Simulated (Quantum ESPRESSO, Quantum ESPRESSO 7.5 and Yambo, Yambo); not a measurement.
## WSeS (2H monolayer (Janus)): G0W0 with Yambo, start to end

Wanted: ground state, empty states, screening and self-energy for WSeS (2H monolayer (Janus)).

Program: Quantum ESPRESSO 7.5 and Yambo 5.3.0. Level of theory: PBE and many-body steps on it, plane waves. Results are calculated unless marked as measured.

**Experimental background.**

- Gap 1.84 eV: optical gap, neutral exciton emission from PL; photoluminescence; 300 K; monolayer (non-encapsulated monolayer on SiO2/Si) (“The Defects Genome of 2D Janus Transition Metal Dichalcogenides”, 2024, arxiv:2403.06165).

This is a report of a sequence of runs, with most program output left out.

## Step 1: The starting structure

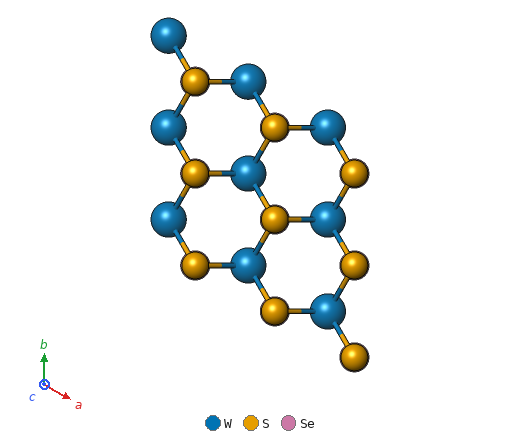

The starting structure, seen from above (tungsten blue, sulfur orange, selenium pink). 3×3×1 cells are drawn.

The cell holds 3 atoms: 1 W, 1 S and 1 Se. Its edges and angles: a = 3.253 Å, b = 3.253 Å, c = 16.000 Å, α = 90.0°, β = 90.0°, γ = 120.0°. Vacuum lies along c.

The structure was relaxed with PBE. The runs that relaxed it are not among those shown. Spin-orbit coupling is left out unless a step names it.

## Step 2: Ground state

This step: Quantum ESPRESSO 7.5; DFT, PBE, plane waves, norm-conserving pseudopotentials.

The ground-state density comes first.

Input file pw.in:

```
&control
  calculation = 'scf'
  prefix = 'x'
  outdir = 'o'
  pseudo_dir = 'pseudo'
/
&system
  ibrav = 0
  nat = 3
  ntyp = 3
  ecutwfc = 104.0
  nbnd = 27
  force_symmorphic = .true.
/
&electrons
  conv_thr = 1e-10
  electron_maxstep = 80
  mixing_beta = 0.5
/
ATOMIC_SPECIES
  W 183.84 W.upf
  S 32.06 S.upf
  Se 78.971 Se.upf
CELL_PARAMETERS angstrom
  3.2527332703 -0.0000000001 0.0000000000
  -1.6263666351 2.8169496438 0.0000000000
  0.0000000000 0.0000000000 16.0000000000
ATOMIC_POSITIONS crystal
  W 0.3333333333 0.6666666667 0.5036869170
  S 0.6666666667 0.3333333333 0.5997416528
  Se 0.6666666667 0.3333333333 0.3965714302
K_POINTS automatic
  12 12 1 0 0 0
```

On the command line:

```console
> OMP_NUM_THREADS=1 mpirun -n 8 pw.x -nk 8 -in pw.in > pw.out
```

Wall time 24 s (8 MPI ranks of Arm Neoverse V2, shared host); peak memory 1.4 GiB.

This step gave:

```
total energy               : -11571.0337 eV
gap                        : 1.695 eV
k of the valence top       : 0.3333, 0.3333, 0
k of the conduction bottom : 0.3333, 0.3333, 0
least direct gap           : 1.695 eV
```

The gap is direct, at (0.333, 0.333, 0.000).

## Step 3: Bands along the symmetry lines

The cheap functional maps the bands first; the places of the edges decide which points the dearer methods must see.

Input file pw.in:

```
&control
  calculation = 'bands'
  prefix = 'x'
  outdir = 'o'
  pseudo_dir = 'pseudo'
/
&system
  ibrav = 0
  nat = 3
  ntyp = 3
  ecutwfc = 104.0
  nbnd = 28
  force_symmorphic = .true.
/
&electrons
  conv_thr = 1e-9
  electron_maxstep = 80
  diago_full_acc = .true.
  diago_thr_init = 5e-6
/
ATOMIC_SPECIES
  W 183.84 W.upf
  S 32.06 S.upf
  Se 78.971 Se.upf
CELL_PARAMETERS angstrom
  3.2527332703 -0.0000000001 0.0000000000
  -1.6263666351 2.8169496438 0.0000000000
  0.0000000000 0.0000000000 16.0000000000
ATOMIC_POSITIONS crystal
  W 0.3333333333 0.6666666667 0.5036869170
  S 0.6666666667 0.3333333333 0.5997416528
  Se 0.6666666667 0.3333333333 0.3965714302
K_POINTS crystal
  25
  0.00000000 0.00000000 0.00000000 1
  0.06250000 0.00000000 0.00000000 1
  0.12500000 0.00000000 0.00000000 1
  0.18750000 0.00000000 0.00000000 1
  0.25000000 0.00000000 0.00000000 1
  0.31250000 0.00000000 0.00000000 1
  0.37500000 0.00000000 0.00000000 1
  0.43750000 0.00000000 0.00000000 1
  0.50000000 0.00000000 0.00000000 1
  0.47916667 0.04166667 0.00000000 1
  0.45833333 0.08333333 0.00000000 1
  0.43750000 0.12500000 0.00000000 1
  0.41666666 0.16666666 0.00000000 1
  0.39583333 0.20833333 0.00000000 1
  0.37500000 0.25000000 0.00000000 1
  0.35416666 0.29166666 0.00000000 1
  0.33333333 0.33333333 0.00000000 1
  0.29166666 0.29166666 0.00000000 1
  0.25000000 0.25000000 0.00000000 1
  0.20833333 0.20833333 0.00000000 1
  0.16666666 0.16666666 0.00000000 1
  0.12500000 0.12500000 0.00000000 1
  0.08333333 0.08333333 0.00000000 1
  0.04166667 0.04166667 0.00000000 1
  0.00000000 0.00000000 0.00000000 1
```

The job ended after 8.9 s (8 MPI ranks; peak memory 1.1 GiB).

This step gave:

| Property | Result |
| --- | --- |
| gap | 1.695 eV |
| k of the valence top | 0.3333, 0.3333, 0 |
| k of the conduction bottom | 0.3333, 0.3333, 0 |
| least direct gap | 1.695 eV |

The gap is 1.695 eV, as in the run before at this level.

Electronic bands along the path, in eV, zero at the top of the highest filled band:

```
point  band 19  band 20  band 21  band 22  band 23  band 24  band 25  band 26
    Γ    -2.21    -1.27    -1.27    -0.07     2.90     2.90     3.13     3.13
    M    -3.19    -2.12    -1.03    -0.90     2.61     2.95     3.82     4.53
    K    -3.79    -3.24    -2.32     0.00     1.70     3.10     3.74     5.17
    Γ    -2.21    -1.27    -1.27    -0.07     2.90     2.90     3.13     3.13
```

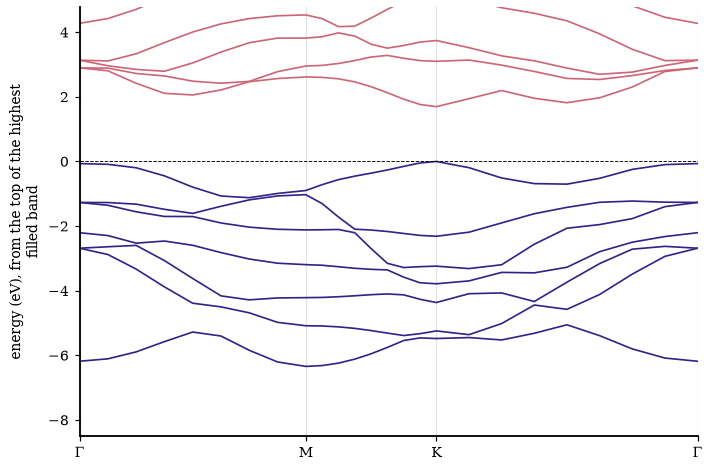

Electronic bands along the path; lines of filled and empty bands in two colours.

## Step 4: Empty states on the mesh, 9×9×1 mesh, 306 bands

The sums over transitions need many empty states on a uniform mesh; this step solves for them.

Input file pw.in:

```
&control
  calculation = 'nscf'
  prefix = 'x'
  outdir = 'o'
  pseudo_dir = 'pseudo'
/
&system
  ibrav = 0
  nat = 3
  ntyp = 3
  ecutwfc = 104.0
  nbnd = 306
  force_symmorphic = .true.
/
&electrons
  conv_thr = 1e-9
  electron_maxstep = 80
  diago_full_acc = .true.
  diago_thr_init = 5e-6
/
ATOMIC_SPECIES
  W 183.84 W.upf
  S 32.06 S.upf
  Se 78.971 Se.upf
CELL_PARAMETERS angstrom
  3.2527332703 -0.0000000001 0.0000000000
  -1.6263666351 2.8169496438 0.0000000000
  0.0000000000 0.0000000000 16.0000000000
ATOMIC_POSITIONS crystal
  W 0.3333333333 0.6666666667 0.5036869170
  S 0.6666666667 0.3333333333 0.5997416528
  Se 0.6666666667 0.3333333333 0.3965714302
K_POINTS automatic
  9 9 1 0 0 0
```

On the command line:

```console
> OMP_NUM_THREADS=1 mpirun -n 8 pw.x -nk 4 -in pw.in > pw.out
```

It took 1.9 min on 8 MPI ranks; peak memory 2.3 GiB.

Numbers from this step:

| Quantity | Value |
| --- | --- |
| gap | 1.695 eV |
| k of the valence top | 0.3333, 0.3333, 0 |
| k of the conduction bottom | 0.3333, 0.3333, 0 |
| least direct gap | 1.695 eV |
| k points computed | 12 |
| lowest point of the top converged band, above the valence top | 85.7054 eV |

On this mesh the gap is 1.695 eV.

## Step 5: Conversion and set-up

This step: Yambo 5.3.0; conversion and set-up on PBE, plane waves, norm-conserving pseudopotentials.

The states are converted to the many-body program's format and the q mesh is built.

On the command line:

```console
> (cd o/x.save; p2y > p2y.log; mv SAVE ../..); yambo > setup.log
```

## Step 6: Screening and self-energy, 9×9×1 mesh, 154 bands, screening to 142.9 eV

G0W0 replaces the xc potential by the self-energy, built once from these orbitals. Only a window of levels is corrected, while the sums run over the empty bands that the input names.

This step: G0W0 on PBE, plane waves, norm-conserving pseudopotentials.

Input file gw2.in:

```
HF_and_locXC
gw0
dyson
ppa
em1d
rim_cut
rim_w
RandQpts= 3000000
RandGvec= 100 RL
CUTGeo= "slab z"
RandGvecW= 9 RL
EXXRLvcs= 104 Ry
VXCRLvcs= 416 Ry
Chimod= "HARTREE"
% BndsRnXp
 1 | 154 |
%
NGsBlkXp= 10.5 Ry
% LongDrXp
 1 | 1 | 0 |
%
% GbndRnge
 1 | 154 |
%
DysSolver= "n"
ExtendOut
PPAPntXp= 27.21138 eV
% QPkrange
 12 | 12 | 21 | 24 |
 1 | 1 | 21 | 24 |
%
```

On the command line:

```console
> OMP_NUM_THREADS=1 mpirun -n 8 yambo -F gw2.in -J gw2 -C gw2 > gw2.log
```

Numbers from this step:

```
G0W0 gap on the points computed              : 2.662 eV
starting gap on the mesh                     : 1.695 eV
k of the valence top                         : 0.3333, 0.3333, 0
k of the conduction bottom                   : 0.3333, 0.3333, 0
least direct G0W0 gap on the computed points : 2.662 eV
Z at the valence top                         : 0.7630
Z at the conduction bottom                   : 0.7601
```

The gap on the mesh goes from 1.70 eV to 2.66 eV, a correction of +0.97 eV.

Limits: finite bands, cutoff and mesh; no spin-orbit coupling. v1 is the top filled band, c1 the lowest empty one. The levels before and after the correction (eV, zero at the valence-band top of each column):

```
           conduction bottom  valence top
Kohn-Sham               1.70         0.00
     G0W0               2.66         0.00
```

```
                        level  energy (eV)
Kohn-Sham  (0.333 0.333 0) v2       -2.315
Kohn-Sham  (0.333 0.333 0) v1        0.000
Kohn-Sham  (0.333 0.333 0) c1        1.695
Kohn-Sham  (0.333 0.333 0) c2        3.098
     G0W0  (0.333 0.333 0) v2       -2.802
     G0W0  (0.333 0.333 0) v1        0.000
     G0W0  (0.333 0.333 0) c1        2.662
     G0W0  (0.333 0.333 0) c2        4.006
```

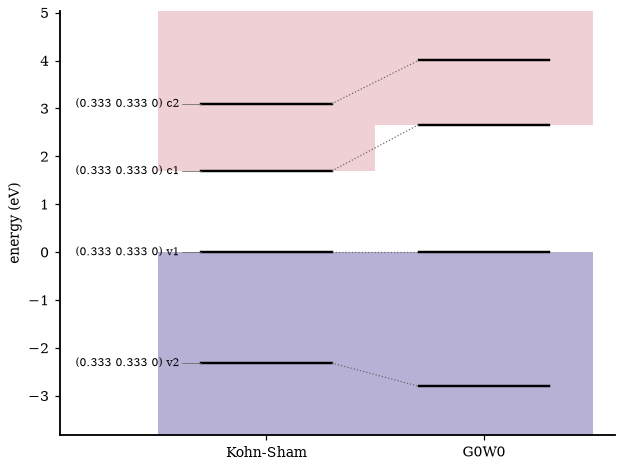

Levels before and after the correction. Shaded: valence and conduction bands.

## Step 7: Where the time went

Times are wall times on the hardware named with each run, good to a factor of about two.

```
                          step     time  memory (GiB)
                  ground state     24 s           1.4
bands along the symmetry lines    8.9 s           1.1
      empty states on the mesh  1.9 min           2.3
```

## Step 8: Results

| Item | Value |
| --- | --- |
| PBE gap | 1.70 eV, direct |
| G0W0 gap on the mesh | 2.66 eV |
| GW settings | 9×9×1 mesh, 154 bands, screening to 142.9 eV, Godby-Needs plasmon pole |
| known limits | not at the basis limit; no spin-orbit coupling |

G0W0 moves the gap on the mesh from 1.70 eV to 2.66 eV (+0.97 eV), with Z of 0.76 and 0.76 at the edges. Only 2 of the mesh's irreducible points were corrected, so a valley elsewhere could overtake. The dearest step here is «screening and self-energy». Against experiment, by G0W0@PBE: the direct gap of 2.66 eV lies +0.82 eV from the measured 1.84 eV (exciton, 300 K, 2024). An exciton line or allowed optical edge lies below the quasiparticle gap by the binding energy; a forbidden edge can push the onset above it. The computed sheet is free-standing; a substrate or cover screens it further and lowers both gap and binding, while the exciton line moves little. The calculation has static nuclei and no excitons; a measured gap holds zero-point and thermal motion, which mostly lowers it. A miss this large is more than these effects usually give: the weak screening of a free sheet binds excitons tightly, and optical edges lie far under the quasiparticle gap. With atoms this heavy the missing spin-orbit coupling can matter too. Bands and cutoff are finite, so the gap is not at the basis limit. The miss can reach some tenths of an eV and take either sign; the mesh is an error of its own. In the G0W0 run levels were corrected at 2 k points alone, so a gap called «on the mesh» is the least over those, and an edge elsewhere would be missed.

[Paths, hosts, dates, memory and timing lines, banners, echoed tables and standing remarks are left out of the program output.]

[Logs are printed without paths, hosts, clocks, repeated set-up lines and the standing remarks that a program may print on its own settings, such as how far it seeks lower states.]

[Runs of the session that timed out or met a known fault of the program may be left out.]

[Hosts, paths, dates, database ids (printed as entryN), source tags and the programs' standing remarks are cut or masked in the printed files.]
